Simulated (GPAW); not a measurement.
**Core-hole calculation of the O K edge in AgRhO2 (R-3m)**

What does one-electron theory with a core hole give for the O K edge of AgRhO2 (R-3m)?

Calculated with GPAW 26.7.0; X-ray absorption from dipole matrix elements to empty bands, plane-wave PAW LDA.

## 1. Starting point

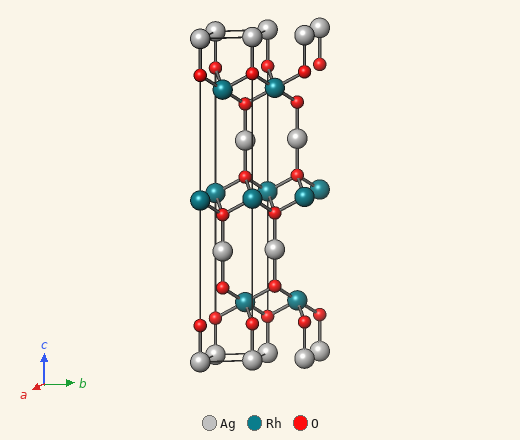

Start, viewed slightly off an axis; silver light grey, rhodium blue, oxygen red. 1×2×1 cells are drawn. This picture shows the conventional cell, with its axes. Some periodic images of atoms are drawn too.

Structure file:

```cif
data_structure
_symmetry_space_group_name_H-M 'R-3m:H'
_symmetry_Int_Tables_number 166
_cell_length_a 3.1184
_cell_length_b 3.1184
_cell_length_c 18.9994
_cell_angle_alpha 90.000
_cell_angle_beta 90.000
_cell_angle_gamma 120.000
_cell_volume 160.01
loop_
_atom_site_label
_atom_site_type_symbol
_atom_site_symmetry_multiplicity
_atom_site_Wyckoff_symbol
_atom_site_fract_x
_atom_site_fract_y
_atom_site_fract_z
_atom_site_occupancy
Ag1 Ag 3 a 0.00000 0.00000 0.00000 1
Rh1 Rh 3 b 0.33333 0.66667 0.16667 1
O1 O 6 c 0.00000 0.00000 0.11302 1
```

## 2. The field without a hole

The ground state comes first: it tells whether the system has a gap, which decides how the excited electron is treated.

The input, scf.py:

```python
import numpy as np
from ase import Atoms
from ase.parallel import parprint, paropen
from gpaw import GPAW, PW, FermiDirac, Mixer, MixerDif, setup_paths
from gpaw.test import gen
setup_paths.insert(0, '.')
gen('O', name='nch1s', xcname='LDA', corehole=(1, 0, 0), write_xml=True)
from gpaw.mpi import world
world.barrier()

atoms = Atoms('AgRhO2',
    cell=[[1.55921783, 0.90021483, 6.33312221],
     [-1.55921783, 0.90021483, 6.33312221],
     [0, -1.80042966, 6.33312221]],
    scaled_positions=[[0, 0, 0],
     [0.5, 0.5, 0.5],
     [0.113025, 0.113025, 0.113025],
     [0.886975, 0.886975, 0.886975]],
    pbc=True)
atoms.calc = calc = GPAW(legacy_gpaw=True, mode=PW(500, force_complex_dtype=True), xc='LDA', setups={2: 'nch1s'},
    kpts={'size': (9, 9, 9), 'gamma': True}, occupations=FermiDirac(0.05),
    charge=0, mixer=Mixer(0.1, 5, 50), maxiter=150,
    convergence={'density': 0.0001, 'eigenstates': 1e-6}, txt='scf.txt')
energy = atoms.get_potential_energy() + calc.get_reference_energy()
ef = calc.get_fermi_level()
out = dict(energy=energy, fermi=ef, forces=atoms.get_forces().tolist())
parprint(f'all-electron energy {energy:.4f} eV, Fermi level {ef:.4f} eV')
ev = np.array([[calc.get_eigenvalues(k, s) for k in range(len(calc.get_ibz_k_points()))] for s in range(calc.get_number_of_spins())])
out['homo'], out['lumo'], out['counts'] = ev[ev < ef].max(), ev[ev > ef].min(), sorted(set((ev < ef).sum((0, 2)).tolist()))
out['filled'] = (ev[:, 0] < ef).sum(1).tolist()
import json
with paropen('out.json', 'w') as f:
    json.dump(out, f)
```

The run is started by

```
OMP_NUM_THREADS=1 mpirun -n 4 gpaw python scf.py
```

Numbers of over 12 decimals in the logs are rounded to 6 here.

Output:

```text
Input parameters:
  convergence: {density: 0.0001,
                eigenstates: 1e-06}
  kpts: {gamma: True,
         size: (9, 9, 9)}
  maxiter: 150
  mixer: {backend: pulay,
          beta: 0.1,
          method: separate,
          nmaxold: 5,
          weight: 50}
  mode: {ecut: 500.0,
         force_complex_dtype: True,
         name: pw}
  occupations: {fixmagmom: False,
                name: fermi-dirac,
                width: 0.05}
  setups: {2: nch1s}

Initialize ...

[... PAW data sets ...]

Reference energy: -278529.478624  # eV

Spin-paired calculation

[... convergence settings ...]
Symmetries present (total): 2
  [... symmetry matrices ...]

729 k-points: 9 x 9 x 9 Monkhorst-Pack grid
205 k-points in the irreducible part of the Brillouin zone
       k-points in crystal coordinates                weights
   0:     0.00000000    0.00000000    0.00000000          1/729
   1:     0.00000000    0.00000000    0.11111111          2/729
   2:     0.00000000    0.00000000    0.22222222          2/729
   3:     0.00000000    0.00000000    0.33333333          2/729
   4:     0.00000000    0.00000000    0.44444444          2/729
   5:     0.11111111   -0.11111111    0.00000000          2/729
   6:     0.11111111   -0.11111111    0.11111111          4/729
   7:     0.11111111   -0.11111111    0.22222222          4/729
   8:     0.11111111   -0.11111111    0.33333333          4/729
   9:     0.11111111   -0.11111111    0.44444444          4/729
          ...
 204:     0.44444444    0.44444444    0.44444444          2/729

Wave functions: Plane wave expansion
  Cutoff energy: 500.000 eV
  Number of coefficients (min, max): 1340, 1379
  Pulay-stress correction: 0.000000 eV/Ang^3 (de/decut=0.000000)
  Using FFTW library
  Wavefunction extrapolation:
    Improved wavefunction reuse through dual PAW basis

Occupation numbers: Fermi-Dirac:
  width: 0.0500  # eV

Eigensolver
   Davidson(niter=2)

Densities:
  Coarse grid: 35*35*35 grid
  Fine grid: 70*70*70 grid
  Total Charge: 0.000000

Density mixing:
  Method: separate
  Backend: pulay
  Linear mixing parameter: 0.1
  old densities: 5
  Width of damping distribution: 1.1
  Damping of long wavelength oscillations: 50

[... Hamiltonian set-up ...]
Number of atoms: 4
Number of atomic orbitals: 32
Number of bands in calculation: 31
Number of valence electrons: 44
Bands to converge: occupied

... initialized

Initializing position-dependent things.

Density initialized from atomic densities
Creating initial wave functions:
  31 bands from LCAO basis set

       O

       Rh

       O

       Ag

Atomic positions and initial magnetic moments

Positions:
   0 Ag     0.000000    0.000000    0.000000    ( 0.0000,  0.0000,  0.0000)
   1 Rh     0.000000    0.000000    9.499683    ( 0.0000,  0.0000,  0.0000)
   2 O      0.000000    0.000000    2.147403    ( 0.0000,  0.0000,  0.0000)
   3 O     -0.000000   -0.000000   16.851963    ( 0.0000,  0.0000,  0.0000)

Unit cell:
           periodic     x           y           z      points  spacing
  1. axis:    yes    1.559218    0.900215    6.333122    35     0.0764
  2. axis:    yes   -1.559218    0.900215    6.333122    35     0.0764
  3. axis:    yes    0.000000   -1.800430    6.333122    35     0.0764

  Lengths:   6.584070   6.584070   6.584070
  Angles:   27.397470  27.397470  27.397470

Effective grid spacing dv^(1/3) = 0.1075

iter:   1   -29.025583
iter:   2   -27.054922   -1.56  -1.27
iter:   3   -25.913818   -1.44  -1.41
iter:   4   -25.919574   -2.48  -1.69
iter:   5   -25.760270   -2.40  -1.74
iter:   6   -25.732760   -3.22  -2.36
iter:   7   -25.732689   -4.40  -2.63
iter:   8   -25.729990c  -4.20  -2.73
iter:   9   -25.729882c  -5.18  -3.41
iter:  10   -25.729869c  -6.06c -3.59
iter:  11   -25.729859c  -6.20c -3.69
iter:  12   -25.729857c  -7.10c -4.02c

Converged after 12 iterations.

Dipole moment: (0.000000, -0.000000, 0.000000) |e|*Ang

Energy contributions relative to reference atoms: (reference = -278529.478624)

Kinetic:         -1.531275
Potential:       -3.338684
External:        +0.000000
XC:             -20.640904
Entropy (-ST):   -0.001026
Local:           -0.218482
SIC:             +0.000000
--------------------------
Free energy:    -25.730370
Extrapolated:   -25.729857

Showing only first 2 kpts
 Kpt  Band  Eigenvalues  Occupancy
  0    20      4.53085    2.00000
  0    21      5.07060    2.00000
  0    22      7.21241    0.00000
  0    23      8.78866    0.00000

  1    20      4.90120    2.00000
  1    21      5.14834    2.00000
  1    22      7.37365    0.00000
  1    23      8.42842    0.00000

Fermi level: 6.25012

Gap: 0.341 eV
Transition (v -> c):
  (s=0, k=132, n=21, [0.44, -0.44, 0.44]) -> (s=0, k=177, n=22, [0.44, 0.11, 0.44])
Direct/indirect transitions are different
Direct gap: 0.566 eV
Transition at: (s=0, k=177, n=21, [0.44, 0.11, 0.44])

Forces in eV/Ang:
  0 Ag    0.00000    0.00000    0.00000
  1 Rh    0.00000   -0.00000   -0.00000
  2 O     0.00000    0.00245    0.36568
  3 O     0.00000   -0.00245   -0.36568
Scalar-relativistic atomic LDA calculation for O (Oxygen, Z=8)
Core hole in 1s state (1s occupation: 2.0)
300 radial gridpoints.
|------------------------------------------------|
|------------------------------------------------|
[... the atom generator's iteration count ...]

Energy contributions:
-------------------------
Kinetic:      +74.266897
XC:            -7.772280
Potential:   -141.018865
-------------------------
Total:        -74.524248

state      eigenvalue         ekin         rmax
-----------------------------------------------
1s^2.0 :   -18.772897    28.821965        0.130
2s^2.0 :    -0.872866     3.204810        0.874
2p^4.0 :    -0.337925     2.553337        0.813
-----------------------------------------------
(units: Bohr and Hartree)

Generating PAW setup
Kinetic energy of the core from tauc = 57.689706
Cutoffs:
rc(s)=1.300
rc(p)=1.130
rc(d)=1.170
rc(vbar)=1.300
rc(comp)=1.260
rc(nct)=1.300

Kinetic energy of the core states: 57.643930
Charge: 0.0
Core electrons: 2.0
Valence electrons: 6.0
Pseudo-core charge: 0.000776
Shape function alpha=6.299
Pseudo-electron charge 5.666261
state    eigenvalue         norm
--------------------------------
2s(2) :    -0.872866     1.079797
*s    :     0.127134
2p(4) :    -0.337925     0.876472
*p    :     0.662075
*d    :     0.000000
--------------------------------

Diagonalizing with gridspacing h=0.050

state   all-electron     PAW
-------------------------------
2s:      -0.872866    -0.873954
2p:      -0.337925    -0.341740
*d:                    0.050276
*f:                    0.077289
-------------------------------
all-electron energy -278555.2085 eV, Fermi level 6.2501 eV
```

The job ended after 68 s (4 MPI ranks of Intel Xeon 6975P-C (Granite Rapids), shared host; peak memory 0.32 GiB).

The mesh shows a gap of only 0.34 eV, so the system is treated as a metal and the core electron is put at the Fermi level (neutral cell).

## 3. Spectrum without a core hole, O atom 3

Without a hole the spectrum is the empty density of states of the right symmetry on the absorber, weighted by matrix elements. It needs only the small cell and serves as the baseline. The data set with a hole of occupation 0 only carries the core orbital.

The absorber has 3 Rh at 2.07 Å and 1 Ag at 2.15 Å (distorted tetrahedral, site symmetry 3m).

The input, xas.py:

```python
import numpy as np
from ase import Atoms
from ase.parallel import parprint, paropen
from gpaw import GPAW, PW, FermiDirac, Mixer, MixerDif, setup_paths
from gpaw.test import gen
setup_paths.insert(0, '.')
gen('O', name='nch1s', xcname='LDA', corehole=(1, 0, 0), write_xml=True)
from gpaw.mpi import world
world.barrier()

atoms = Atoms('AgRhO2',
    cell=[[1.55921783, 0.90021483, 6.33312221],
     [-1.55921783, 0.90021483, 6.33312221],
     [0, -1.80042966, 6.33312221]],
    scaled_positions=[[0, 0, 0],
     [0.5, 0.5, 0.5],
     [0.113025, 0.113025, 0.113025],
     [0.886975, 0.886975, 0.886975]],
    pbc=True)
atoms.calc = calc = GPAW(legacy_gpaw=True, mode=PW(500, force_complex_dtype=True), xc='LDA', setups={2: 'nch1s'},
    kpts={'size': (13, 13, 13), 'gamma': True}, occupations=FermiDirac(0.1),
    charge=0, mixer=Mixer(0.1, 5, 50), maxiter=150,
    convergence={'density': 0.0001, 'eigenstates': 1e-6}, txt='scf.txt')
energy = atoms.get_potential_energy() + calc.get_reference_energy()
ef = calc.get_fermi_level()
out = dict(energy=energy, fermi=ef, forces=atoms.get_forces().tolist())
parprint(f'all-electron energy {energy:.4f} eV, Fermi level {ef:.4f} eV')
ev = np.array([[calc.get_eigenvalues(k, s) for k in range(len(calc.get_ibz_k_points()))] for s in range(calc.get_number_of_spins())])
out['homo'], out['lumo'], out['counts'] = ev[ev < ef].max(), ev[ev > ef].min(), sorted(set((ev < ef).sum((0, 2)).tolist()))
out['filled'] = (ev[:, 0] < ef).sum(1).tolist()

from ase.units import Ha
from gpaw.xas import dipole_matrix_elements
nb = int(calc.get_number_of_electrons() / 2) + 40
top = nb
nscf = calc.fixed_density(kpts={'size': (8, 8, 8), 'gamma': True},
    convergence={'eigenstates': 1.0}, txt='nscf.txt')
nscf.diagonalize_full_hamiltonian(nbands=nb)
cell = atoms.cell.array
ops = [cell.T @ U.T @ np.linalg.inv(cell.T) for U in nscf.wfs.kd.symmetry.op_scc]
E = np.arange(-25, 34, 0.1)
fwhm = np.interp(E, [4, 25], [0.9, 3.5])
Y, X, zero, highest = 0, 0, 1e9, 1e9
for spin in range(nscf.get_number_of_spins()):
    wfs = nscf.wfs
    mine = wfs.bd.get_slice()  # this rank's bands
    A = dipole_matrix_elements(wfs.setups[2])
    eps = np.zeros((wfs.kd.nibzkpts, nb))
    d = np.zeros((3, A.shape[1], wfs.kd.nibzkpts, nb), complex)
    for kpt in wfs.kpt_u:
        if kpt.s == spin and 2 in kpt.P_ani:
            eps[kpt.k, mine] = kpt.eps_n * Ha
            d[:, :, kpt.k, mine] = (kpt.weight * wfs.nspins / 2) ** 0.5 * np.inner(A, kpt.P_ani[2])
    world.sum(eps)
    world.sum(d)
    T = np.einsum('amkn,bmkn->abkn', d, d.conj()).real
    T = sum(np.einsum('ai,ijkn,bj->abkn', R, T, R) for R in ops) / len(ops)
    empty = eps > ef
    zero, highest = min(zero, eps[empty].min()), min(highest, eps[:, top - 1].min())
    lines = [(eps, T, empty)] if spin == 0 else lines + [(eps, T, empty)]
for eps, T, empty in lines:
    f = np.einsum('aakn->akn', T).reshape(3, -1)
    x = eps.ravel() - zero
    w = np.interp(x, E, fwhm) / 2.35482
    g = np.exp(-0.5 * ((E[:, None] - x) / w) ** 2) / (w * (2 * np.pi) ** 0.5)
    Y = Y + (f * empty.ravel()) @ g.T
    X = X + (f * ~empty.ravel()) @ g.T
out.update(E=E.round(2).tolist(), xas=Y.tolist(), xes=X.tolist(), zero=zero, valid=highest - zero, nk=len(eps), nb=nb)
for i in range(0, len(E), 10):
    parprint(f'{E[i]:7.2f}', *(f'{v:10.3e}' for v in Y[:, i]))
import json
with paropen('out.json', 'w') as f:
    json.dump(out, f)
```

The run is started by

```
OMP_NUM_THREADS=1 mpirun -n 4 gpaw python xas.py
```

Output:

```text
Input parameters:
  convergence: {density: 0.0001,
                eigenstates: 1e-06}
  kpts: {gamma: True,
         size: (13, 13, 13)}
  maxiter: 150
  mixer: {backend: pulay,
          beta: 0.1,
          method: separate,
          nmaxold: 5,
          weight: 50}
  mode: {ecut: 500.0,
         force_complex_dtype: True,
         name: pw}
  occupations: {fixmagmom: False,
                name: fermi-dirac,
[...]
*p    :     0.662075
*d    :     0.000000
--------------------------------

Diagonalizing with gridspacing h=0.050

state   all-electron     PAW
-------------------------------
2s:      -0.872866    -0.873954
2p:      -0.337925    -0.341740
*d:                    0.050276
*f:                    0.077289
-------------------------------
all-electron energy -278555.2050 eV, Fermi level 6.3310 eV
[...]
32.00  1.057e-04  1.057e-04  5.092e-05
  33.00  1.098e-04  1.098e-04  5.645e-05
[key lines of the parts left out:]
Converged after 12 iterations.
Dipole moment: (-0.000000, -0.000000, 0.000000) |e|*Ang
Free energy:    -25.732862
Fermi level: 6.33102
```

Run time: 5.6 min. Hardware: 4 MPI ranks; peak memory 0.71 GiB.

The O K spectrum, O atom 3, no core hole (energy from the lowest empty level; intensity scaled to a mean of 1 over the first 20 eV; polarised curves are means over the symmetry-equivalent atoms):

```csv
E (eV),isotropic,ε ⊥ c,ε ∥ c
-2.0,0.00,0.00,0.00
-0.5,0.06,0.05,0.06
1.0,2.09,1.73,2.80
2.5,2.71,2.47,3.19
4.0,0.10,0.10,0.10
5.5,0.53,0.33,0.91
7.0,0.64,0.57,0.78
8.5,0.80,0.80,0.82
10.0,1.51,1.64,1.25
11.5,1.35,1.49,1.05
13.0,1.04,1.07,0.97
14.5,0.62,0.52,0.81
16.0,0.58,0.43,0.87
17.5,0.67,0.60,0.80
19.0,0.54,0.55,0.51
20.5,0.36,0.38,0.31
22.0,0.38,0.38,0.39
23.5,0.50,0.47,0.56
25.0,0.60,0.58,0.64
26.5,0.68,0.69,0.65
28.0,0.68,0.71,0.61
29.5,0.68,0.74,0.56
31.0,0.79,0.93,0.52
```

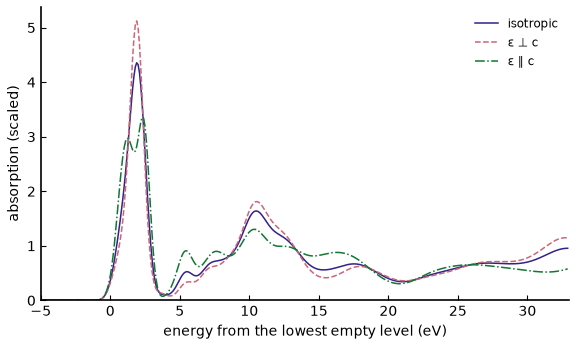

The O K edge, O atom 3, no core hole: main maxima at 1.9, 10.5 and 17.5 eV.

Main maxima below 24 eV (height): 1.9 eV (4.36), 10.5 eV (1.64) and 17.5 eV (0.67). A K edge sees empty p states; the first features are O p mixed into the empty d states of the Rh neighbours, and the broad ones above probably into the cations' higher empty bands.

The same matrix elements for filled bands give the O K emission of O atom 3 (ground-state approximation; energy from the lowest empty level, largest value 1):

```csv
E (eV),emission
-24.0,0.00
-22.5,0.00
-21.0,0.00
-19.5,0.00
-18.0,0.00
-16.5,0.00
-15.0,0.00
-13.5,0.00
-12.0,0.00
-10.5,0.00
-9.0,0.00
-7.5,0.54
-6.0,0.80
-4.5,0.68
-3.0,0.33
-1.5,0.28
0.0,0.04
1.5,0.00
3.0,0.00
```

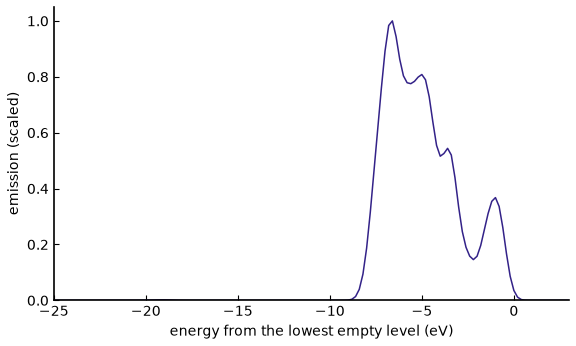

X-ray emission from the filled bands.

Emission maxima: -6.6 eV (1.00) and -1.0 eV (0.37).

## 4. Reference energy of the supercell

The photon energy needs a difference of total energies, so the cell and mesh of the coming hole run are first run without a hole.

Changes to scf.py since step 2:

```diff
@@ -10,13 +10,37 @@
 
-atoms = Atoms('AgRhO2',
-    cell=[[1.55921783, 0.90021483, 6.33312221],
-     [-1.55921783, 0.90021483, 6.33312221],
-     [0, -1.80042966, 6.33312221]],
+atoms = Atoms('Ag7Rh7O14',
+    cell=[[-1.55921783, 4.50107416, -6.33312221],
+     [-3.11843565, -3.60085933, -6.33312221],
+     [-4.67765348, 0.90021483, 6.33312221]],
     scaled_positions=[[0, 0, 0],
+     [0.14285714, 0.28571429, 0.42857143],
+     [0.42857143, 0.85714286, 0.28571429],
+     [0.71428571, 0.42857143, 0.14285714],
+     [0.28571429, 0.57142857, 0.85714286],
+     [0.57142857, 0.14285714, 0.71428571],
+     [0.85714286, 0.71428571, 0.57142857],
      [0.5, 0.5, 0.5],
-     [0.113025, 0.113025, 0.113025],
-     [0.886975, 0.886975, 0.886975]],
+     [0.64285714, 0.78571429, 0.92857143],
+     [0.92857143, 0.35714286, 0.78571429],
+     [0.21428571, 0.92857143, 0.64285714],
+     [0.78571429, 0.07142857, 0.35714286],
+     [0.07142857, 0.64285714, 0.21428571],
+     [0.35714286, 0.21428571, 0.07142857],
+     [0.886975, 0.886975, 0.113025],
+     [0.02983214, 0.17268929, 0.54159643],
+     [0.31554643, 0.74411786, 0.39873929],
+     [0.60126071, 0.31554643, 0.25588214],
+     [0.17268929, 0.45840357, 0.97016786],
+     [0.45840357, 0.02983214, 0.82731071],
+     [0.74411786, 0.60126071, 0.68445357],
+     [0.113025, 0.113025, 0.886975],
+     [0.25588214, 0.39873929, 0.31554643],
+     [0.54159643, 0.97016786, 0.17268929],
+     [0.82731071, 0.54159643, 0.02983214],
+     [0.39873929, 0.68445357, 0.74411786],
+     [0.68445357, 0.25588214, 0.60126071],
+     [0.97016786, 0.82731071, 0.45840357]],
     pbc=True)
-atoms.calc = calc = GPAW(legacy_gpaw=True, mode=PW(500, force_complex_dtype=True), xc='LDA', setups={2: 'nch1s'},
-    kpts={'size': (9, 9, 9), 'gamma': True}, occupations=FermiDirac(0.05),
+atoms.calc = calc = GPAW(legacy_gpaw=True, mode=PW(500, force_complex_dtype=True), xc='LDA', setups={14: 'nch1s'},
+    kpts={'size': (3, 3, 3), 'gamma': True}, occupations=FermiDirac(0.1),
     charge=0, mixer=Mixer(0.1, 5, 50), maxiter=150,
```

The run is started by

```
OMP_NUM_THREADS=1 mpirun -n 4 gpaw python scf.py
```

Output:

```text
Input parameters:
  convergence: {density: 0.0001,
                eigenstates: 1e-06}
  kpts: {gamma: True,
         size: (3, 3, 3)}
  maxiter: 150
  mixer: {backend: pulay,
          beta: 0.1,
          method: separate,
          nmaxold: 5,
          weight: 50}
  mode: {ecut: 500.0,
         force_complex_dtype: True,
         name: pw}
  occupations: {fixmagmom: False,
                name: fermi-dirac,
[...]
2s(2) :    -0.872866     1.079797
*s    :     0.127134
2p(4) :    -0.337925     0.876472
*p    :     0.662075
*d    :     0.000000
--------------------------------

Diagonalizing with gridspacing h=0.050

state   all-electron     PAW
-------------------------------
2s:      -0.872866    -0.873954
2p:      -0.337925    -0.341740
*d:                    0.050276
*f:                    0.077289
-------------------------------
all-electron energy -1949886.4225 eV, Fermi level 6.3103 eV
[key lines of the parts left out:]
Converged after 13 iterations.
Dipole moment: (0.000000, 0.000000, -0.000000) |e|*Ang
Free energy:   -180.122984
Fermi level: 6.31027
```

The job ended after 2.5 min (4 MPI ranks; peak memory 0.7 GiB).

Reference energy: -1949886.423 eV with the cores included.

[end of part 1 of 3]

[Banner, clock and machine lines of the logs are left out without a mark of their own.]

[Logs are printed without paths, hosts, clocks, repeated set-up lines and the standing remarks that a program may print on its own settings, such as how far it seeks lower states.]

[Hosts, paths, dates, database ids (printed as entryN), source tags and the programs' standing remarks are cut or masked in the printed files.]

[Lists of maxima count a maximum above −3 eV only where it reaches 4 % of the highest in the window and stands out from its surroundings by 2 % of it (1.5 % where it reaches 55 %); shoulders and weaker maxima are passed over, and of the rest the first, up to two pre-edge ones and the few strongest are named.]
